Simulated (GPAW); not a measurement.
# BN splits light in two

BN in the hexagonal space group P6₃mc; a = 2.536 Å and c = 4.199 Å. The run used LDA in GPAW, in the random-phase approximation with local fields, on a mesh of 18 × 18 × 12 k-points.

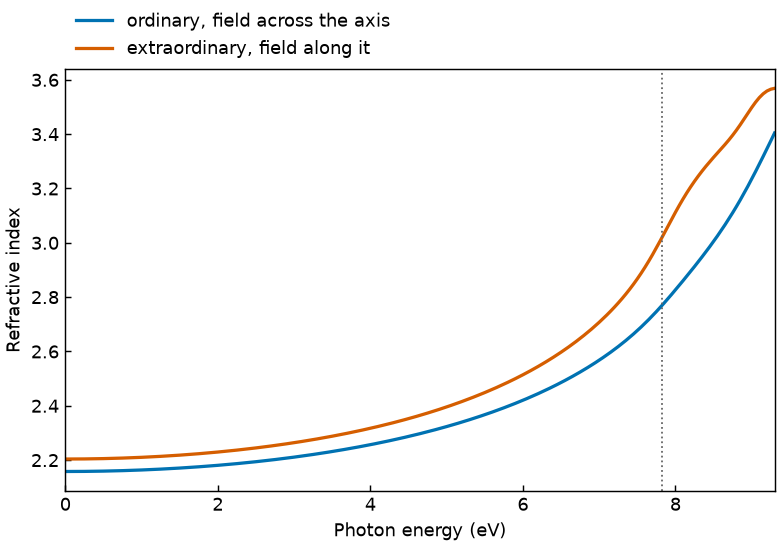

```
photon energy (eV)  ordinary  extraordinary  difference
                 0     2.158          2.204       0.046
                 1     2.164          2.210       0.046
                 2     2.181          2.230       0.049
                 3     2.211          2.264       0.053
                 4     2.257          2.317       0.060
```

In this calculation the crystal is optically positive below the gap: light polarised along the optic axis sees the higher index, and the difference far below the gap is 0.046. At 7.7 eV, just below the smallest vertical gap on the mesh of 7.83 eV, it is 0.225. The dotted line marks that gap.

Weak waves in the curves can still stem from the k-mesh. Excitons, which would raise the index near the gap, are left out. The smallest gap of all, 4.53 eV on the mesh, is indirect; the weak absorption that sets in there needs phonons and is missing here. Since LDA tends to underestimate gaps, a measured index is probably lower. BN forms this wurtzite structure only under pressure.

Wall times in the study that this comes from, which may hold more runs than are used here (GPAW, LDA, BN, 4 atoms, cutoff 400 eV), all on 1 thread of Arm Neoverse V2, shared host:

| run | k-mesh | local-field cutoff | wall time |
| --- | --- | --- | --- |
| SCF | 12×12×5 | – | 7.1 s |
| states at fixed density | 18×18×12 | – | 59 s |
| dielectric function | 18×18×12 | 50 eV | 8.6 s |

Each time is that of one step. Some steps read the files of earlier runs, which need not all be listed here.
